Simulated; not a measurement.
**What a change does: single-point calculation on SrPb**

System: SrPb (Cmcm, 4 atoms in the cell).
Method of run A: DFT r2SCAN, scalar-relativistic, plane waves, PAW, no spin polarisation.

The structure derives from an entry of the Crystallography Open Database. Text and figures count atoms from 1; the logs count them from 0 in places.

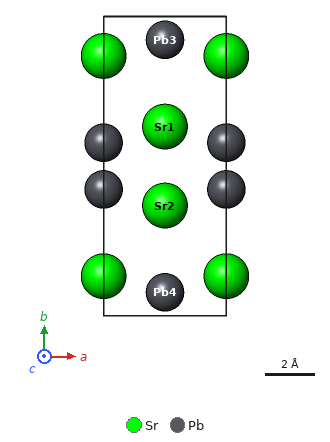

Figure 1. The structure (spheres-only view of the cell 2 times as large as that of the calculation, set on its symmetry axes, along the c axis; atoms are numbered from 1 in the order of the input).

**The input, run A**
```yaml
crystal:
  lattice:
    - [2.509, -6.115, 0.0]
    - [2.509, 6.115, 0.0]
    - [0.0, 0.0, 4.648]
  atoms:
    - { symbol: Sr, position: [0.868, 0.132, 0.25] }
    - { symbol: Sr, position: [0.132, 0.868, 0.75] }
    - { symbol: Pb, position: [0.578, 0.422, 0.25] }
    - { symbol: Pb, position: [0.422, 0.578, 0.75] }
basis:
  ecutwfc: 500
kpoints:
  mp_grid: { grid: [10, 10, 10] }
hamiltonian:
  xc: r2scan
scf:
  occupations: { method: gaussian, width: 0.1 }
output:
  forces: true
  stress: true
  eigenvalues: true
  populations: true
```

Command:
```bash
dft run input.yaml --threads 1 --pin off --max-ram 2560MiB --backend cpu --events-out ev --progress --plain --runs-dir out
```

Hardware: 1 thread of Arm Neoverse V2, 24 GiB of memory available, shared host.

**Output, shortened to warnings, some set-up lines, iterations and results (run A)**
```
Basis set: ecut = 500 eV, 3619 PW (Γ), exchange–correlation on 200×200×144 points (64 copies of the dense FFT grid, shifted against one another)
Symmetry: 8 space group operations
k-points: 186 of 1000
Initial density: superposition of atomic densities (neutral atoms: chi_scale 0, normalization atom), corrected by the library's trained network
[...]
SCF iter   1: F=—  HF=-30954.678282 eV  |F-HF|=—  |Δ(HF+E_count)|=         —  Δρ=5.89e-3  dr2=4.79e-2  dr2_τ=2.67e-2  ethr=1.77e-3  ⟨swp⟩=10.4  Hψ=33443  notcnv=0
SCF iter   2: F=—  HF=-30954.782870 eV  |F-HF|=—  |Δ(HF+E_count)|=   1.05e-1  Δρ=3.52e-3  dr2=2.38e-2  dr2_τ=3.93e-4  ethr=9.98e-5  ⟨swp⟩=2.1  Hψ=11610  notcnv=0  defer=89
SCF iter   3: F=—  HF=-30954.780075 eV  |F-HF|=—  |Δ(HF+E_count)|=   2.80e-3  Δρ=7.23e-4  dr2=2.27e-3  dr2_τ=6.79e-5  ethr=4.96e-5  ⟨swp⟩=3.0  Hψ=9091  notcnv=0  defer=89
SCF iter   4: F=—  HF=-30954.780281 eV  |F-HF|=—  |Δ(HF+E_count)|=   2.05e-4  Δρ=2.94e-4  dr2=2.82e-4  dr2_τ=3.08e-6  ethr=4.72e-6  ⟨swp⟩=2.9  Hψ=9838  notcnv=0  defer=89
SCF iter   5: F=—  HF=-30954.780292 eV  |F-HF|=—  |Δ(HF+E_count)|=   1.16e-5  Δρ=1.01e-4  dr2=3.17e-5  dr2_τ=5.44e-7  ethr=5.87e-7  ⟨swp⟩=3.0  Hψ=9558  notcnv=0  defer=89
SCF iter   6: F=—  HF=-30954.780337 eV  |F-HF|=—  |Δ(HF+E_count)|=   4.44e-5  Δρ=4.51e-5  dr2=5.36e-6  dr2_τ=9.15e-8  ethr=6.60e-8  ⟨swp⟩=2.0  Hψ=6503  notcnv=0  defer=89
SCF iter   7: F=—  HF=-30954.780338 eV  |F-HF|=—  |Δ(HF+E_count)|=   1.68e-6  Δρ=1.73e-5  dr2=8.03e-7  dr2_τ=1.72e-8  ethr=1.12e-8  ⟨swp⟩=2.5  Hψ=7917  notcnv=0  defer=89
SCF iter   8: F=-30954.780338 eV  HF=-30954.780338 eV  |F-HF|=3.82e-10  |Δ(HF+E_count)|=   2.47e-7  Δρ=3.58e-6  dr2=3.21e-8  dr2_τ=9.44e-10  ethr=2.08e-10  ⟨swp⟩=9.2  …
SCF 1 converged in 8 iterations: F = -30954.780338 eV  dr2 = 3.21e-8
SCF converged after 8 iterations
Free energy (F): -30954.780338 eV
Harris-Foulkes:  -30954.780338 eV  (|F-HF|=3.82e-10)
Internal energy: -30954.773797 eV  (E = F + TS)
E sigma→0 (E₀):  -30954.777068 eV
Entropy (-TS):   -0.006542 eV (-1.635 meV/atom)
Fermi energy:    8.888546 eV
--- Per-component energies (eV) ---
  E_band       = -351.649924
  E_kinetic    = 1074.490954
  E_local      = -3946.558403  (includes V_loc(G=0)·N_el)
  E_nonlocal   = 1102.448329
  E_hartree    = 1403.055080
  E_xc         = -741.426400
  E_vxc        = -643.605849  (∫ρ·V_xc dr)
  E_paw        = -26307.338155  (= ΣΔE_a)
  E_vpaw       = -784.925589  (= ΣTr[D̂ρ^β])
  E_aug_tail   = 0.000038  (compensation charges beyond the density's cutoff)
  E_vtau       = 40.392250  (kinetic-family band-sum trace: ∫τ·v_τ [+ j·A + Jᵃ·Aᵃ] dr)
  E_ewald      = -3541.084172
  E_core_change = 1.638932  (= ΣΔE_core)
  E_smearing   = -0.006542  (= −TS)
  E_closure    = 0.000000  (closes the sum)
  Σ components = -30954.780338   (vs F -30954.780338, Δ=0.00e0)
--- Forces (eV/Å), atoms counted from 1 ---
  atom   1  Sr     0.00000000     0.15709635     0.00000000
  atom   2  Sr     0.00000000    -0.15709635     0.00000000
  atom   3  Pb     0.00000000    -0.71871535     0.00000000
  atom   4  Pb     0.00000000     0.71871535     0.00000000
  max |Σ_I F_I| component: 0.00e0 eV/Å
--- Stress (GPa, compression-positive) ---
        1.296138       0.000000       0.000000
        0.000000       1.254121       0.000000
        0.000000       0.000000       1.493501
  P = ⅓ Tr σ = 1.3479 GPa (13.479 kbar)
--- Löwdin populations: 4 sites ---
  site symbol       q [e]
     0     Sr      8.4345
     1     Sr      8.4345
     2     Pb     15.2765
     3     Pb     15.2765
  spilling = 0.012042 (of n_electrons = 48.000000)
```

For run B the input was changed thus:
```diff
-  mp_grid: { grid: [10, 10, 10] }
+  mp_grid: { grid: [4, 4, 4] }
-  populations: true
```

Predict how the results change.

The free energy of run B is 5.2 meV per atom higher, which measures how much it depends on this numerical setting. The pressure goes from 1.35 to 1.55 GPa. The largest force goes from 0.719 to 0.518 eV/Å. The SCF takes 7 iterations against 8. The irreducible k-points go from 186 to 21. On the same kind of shared host run B took about 0.11 times as long.

**Output, shortened to warnings, some set-up lines, iterations and results (run B)**
```
Basis set: ecut = 500 eV, 3619 PW (Γ), exchange–correlation on 200×200×144 points (64 copies of the dense FFT grid, shifted against one another)
Symmetry: 8 space group operations
k-points: 21 of 64
Initial density: superposition of atomic densities (neutral atoms: chi_scale 0, normalization atom), corrected by the library's trained network
[...]
SCF iter   1: F=—  HF=-30954.660522 eV  |F-HF|=—  |Δ(HF+E_count)|=         —  Δρ=5.87e-3  dr2=6.08e-2  dr2_τ=2.70e-2  ethr=1.77e-3  ⟨swp⟩=10.9  Hψ=3867  notcnv=0
SCF iter   2: F=—  HF=-30954.758706 eV  |F-HF|=—  |Δ(HF+E_count)|=   9.82e-2  Δρ=2.87e-3  dr2=1.36e-2  dr2_τ=5.52e-4  ethr=1.27e-4  ⟨swp⟩=2.6  Hψ=1307  notcnv=0  defer=10
SCF iter   3: F=—  HF=-30954.759112 eV  |F-HF|=—  |Δ(HF+E_count)|=   4.06e-4  Δρ=6.93e-4  dr2=7.52e-4  dr2_τ=5.77e-5  ethr=2.83e-5  ⟨swp⟩=2.9  Hψ=1050  notcnv=0  defer=10
SCF iter   4: F=—  HF=-30954.759378 eV  |F-HF|=—  |Δ(HF+E_count)|=   2.66e-4  Δρ=1.40e-4  dr2=3.74e-5  dr2_τ=3.59e-6  ethr=1.57e-6  ⟨swp⟩=3.0  Hψ=1113  notcnv=0  defer=10
SCF iter   5: F=—  HF=-30954.759438 eV  |F-HF|=—  |Δ(HF+E_count)|=   6.03e-5  Δρ=3.97e-5  dr2=3.28e-6  dr2_τ=1.73e-7  ethr=7.80e-8  ⟨swp⟩=3.0  Hψ=1088  notcnv=0  defer=10
SCF iter   6: F=—  HF=-30954.759441 eV  |F-HF|=—  |Δ(HF+E_count)|=   2.87e-6  Δρ=1.13e-5  dr2=1.78e-7  dr2_τ=1.01e-8  ethr=6.83e-9  ⟨swp⟩=2.0  Hψ=949  notcnv=0  defer=10
SCF iter   7: F=-30954.759441 eV  HF=-30954.759441 eV  |F-HF|=1.83e-8  |Δ(HF+E_count)|=   2.13e-7  Δρ=3.03e-6  dr2=1.83e-8  dr2_τ=3.73e-10  ethr=2.08e-10  ⟨swp⟩=11.6  Hψ=3270 …
SCF 1 converged in 7 iterations: F = -30954.759441 eV  dr2 = 1.83e-8
SCF converged after 7 iterations
Free energy (F): -30954.759441 eV
Harris-Foulkes:  -30954.759441 eV  (|F-HF|=1.83e-8)
Internal energy: -30954.754260 eV  (E = F + TS)
E sigma→0 (E₀):  -30954.756851 eV
Entropy (-TS):   -0.005181 eV (-1.295 meV/atom)
Fermi energy:    8.857626 eV
--- Per-component energies (eV) ---
  E_band       = -350.856638
  E_kinetic    = 1074.647116
  E_local      = -3947.389725  (includes V_loc(G=0)·N_el)
  E_nonlocal   = 1102.399330
  E_hartree    = 1403.745385
  E_xc         = -741.612460
  E_vxc        = -643.868935  (∫ρ·V_xc dr)
  E_paw        = -26307.098704  (= ΣΔE_a)
  E_vpaw       = -784.551893  (= ΣTr[D̂ρ^β])
  E_aug_tail   = 0.000038  (compensation charges beyond the density's cutoff)
  E_vtau       = 40.417042  (kinetic-family band-sum trace: ∫τ·v_τ [+ j·A + Jᵃ·Aᵃ] dr)
  E_ewald      = -3541.084172
  E_core_change = 1.638932  (= ΣΔE_core)
  E_smearing   = -0.005181  (= −TS)
  E_closure    = -0.000000  (closes the sum)
  Σ components = -30954.759441   (vs F -30954.759441, Δ=0.00e0)
--- Forces (eV/Å), atoms counted from 1 ---
  atom   1  Sr     0.00000000     0.08801428     0.00000000
  atom   2  Sr     0.00000000    -0.08801428     0.00000000
  atom   3  Pb     0.00000000    -0.51810868     0.00000000
  atom   4  Pb     0.00000000     0.51810868     0.00000000
  max |Σ_I F_I| component: 0.00e0 eV/Å
--- Stress (GPa, compression-positive) ---
        1.027181       0.000000       0.000000
        0.000000       0.770800       0.000000
        0.000000       0.000000       2.863322
  P = ⅓ Tr σ = 1.5538 GPa (15.538 kbar)
```

**The two runs side by side**

```tsv
quantity	run A	run B
outcome	converged	converged
free energy per atom (eV)	−7738.6951	−7738.6899
energy per atom, smearing taken to zero (eV)	−7738.6943	−7738.6892
gap on the mesh (eV)	0.00	0.00
pressure (GPa)	1.35	1.55
largest force (eV/Å)	0.719	0.518
SCF iterations	8	7
irreducible k-points	186	21
plane waves at Γ	3619	3619
wall time (shared host)	1.9 min	12 s
```

For both runs: Spin–orbit coupling is left out, which matters for Pb.
